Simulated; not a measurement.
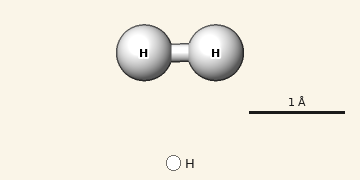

**Figure 1.** The starting structure (ball-and-stick view, seen at a tilt). Bond lengths as drawn: H–H 0.75 Å.

## Run report: H$_{2}$, geometry relaxation

The run: geometry relaxation of H$_{2}$. Method and program: RKS PBE0-D4/def2-TZVP.

## Input file
```yaml
crystal:
  periodic: [false, false, false]
  atoms:
    - {symbol: H, position_ang: [0.746064, -2.606017, -1.210108]}
    - {symbol: H, position_ang: [0.729544, -2.141115, -0.623041]}
basis:
  gaussian: {orbitals: def2-TZVP}
hamiltonian: {xc: pbe0, dispersion: d4}
relax: {f_tol: 0.005, max_steps: 200}
```

Hardware: 8 threads of Arm Neoverse V2, 23 GiB of memory available, shared host.

Launched with:
```bash
dft run in.yaml --threads 8 --pin off --events-out ev --progress --plain --max-ram 19148MiB
```

## The program's output
```
Functional definition: PBE0
  name "PBE0"
  cite "Adamo & Barone, J. Chem. Phys. 110, 6158 (1999) doi:10.1063/1.478522"
  cite "Perdew, Burke & Ernzerhof, Phys. Rev. Lett. 77, 3865 (1996) doi:10.1103/PhysRevLett.77.3865"
  parent pbe
  parameter a = 0.25
  parameter kappa = 0.804
  parameter beta = 0.06672455060314922
  exchange = (1 - a)*pbe_x(kappa = kappa, mu = beta*pi^2/3) + a*exact_x
  correlation = pbe_c(beta = beta)
88 factors; their error is unknown
mean field evaluation 1: about -31.7050 eV, gradient 5.0e0 eV
mean field evaluation 2: about -31.7887 eV, gradient 7.3e-1 eV
mean field evaluation 4: about -31.7885 eV, gradient 5.9e-2 eV
mean field evaluation 8: about -31.7885 eV, gradient 1.7e-5 eV
mean field -31.78849884 eV, -1.1682057852 hartree, gradient 1.7e-5 eV, S^2 0.000000; 0 other end points of the search recorded, 0 dependent functions left out
the calculation of the forces begins
reference -31.78851472 eV, -1.1682063689 hartree; 1, 1 occupied and 11, 11 virtual orbitals, 88 factors
relax step   1: F+E_penalty+E_count = -31.79010640 eV  Δ(F+E_penalty+E_count) = +0.000e0 eV  max|allowed force component| = 8.186e-2 eV/Å  Δτ_max = 0.0000 Å  (15 SCF iters, accepted)
these checks for a lower state are left out or cut short: starts, cluster_reference, orbital_swaps, neighbouring_geometries, increment
88 factors; their error is unknown
mean field evaluation 16: about -31.7887 eV, gradient 8.2e-6 eV
mean field -31.78865268 eV, -1.1682114387 hartree, gradient 8.2e-6 eV, S^2 0.000000; 0 other end points of the search recorded, 0 dependent functions left out
the calculation of the forces begins
reference -31.78866854 eV, -1.1682120217 hartree; 1, 1 occupied and 11, 11 virtual orbitals, 88 factors
relax step   2: F+E_penalty+E_count = -31.79025923 eV  Δ(F+E_penalty+E_count) = -1.528e-4 eV  max|allowed force component| = 1.685e-3 eV/Å  Δτ_max = 0.0014 Å  (18 SCF iters, accepted)
88 factors; their error is unknown
mean field -31.78865268 eV, -1.1682114387 hartree, gradient 8.1e-6 eV, S^2 0.000000; 1 other end points of the search recorded, 0 dependent functions left out
the calculation of the forces begins
reference -31.78866854 eV, -1.1682120217 hartree; 1, 1 occupied and 11, 11 virtual orbitals, 88 factors
Total energy: -31.79027510 eV, -1.1682710616 hartree
Atom 0 at     0.746032    -2.605130    -1.208987 Å, force    -0.000047     0.001335     0.001685 eV/Å
Atom 1 at     0.729576    -2.142002    -0.624162 Å, force     0.000047    -0.001335    -0.001685 eV/Å
Dipole moment:     0.000000    -0.000000    -0.000000 e Å
```

## Trajectory as extended XYZ (Å, eV, eV/Å), 2 frames, from step=1 to step=2
```
2
Properties=species:S:1:pos:R:3:forces:R:3 step=1 energy=-31.79011
H     0.7461   -2.6060   -1.2101   -0.0023   0.0648   0.0819
H     0.7295   -2.1411   -0.6230    0.0023  -0.0648  -0.0819
2
Properties=species:S:1:pos:R:3:forces:R:3 step=2 energy=-31.79026
H     0.7460   -2.6051   -1.2090    0.0000   0.0013   0.0017
H     0.7296   -2.1420   -0.6242    0.0000  -0.0013  -0.0017
```

## Results in brief

- outcome: converged
- total energy: −31.7903 eV
- mean-field energy: −31.7887 eV
- dispersion energy: −0.0016 eV
- SCF solution under orbital rotations: stable
- largest force (length of the vector) at the end: 0.002 eV/Å
- dipole moment: 0.00 D
- peak memory: 0.61 GiB

Timing: the PBE0-D4/def2-TZVP relaxation behind this (2 atoms in its input) took 0.15 s of wall time on 8 threads of Arm Neoverse V2. The machine was shared, and the program was a development build.
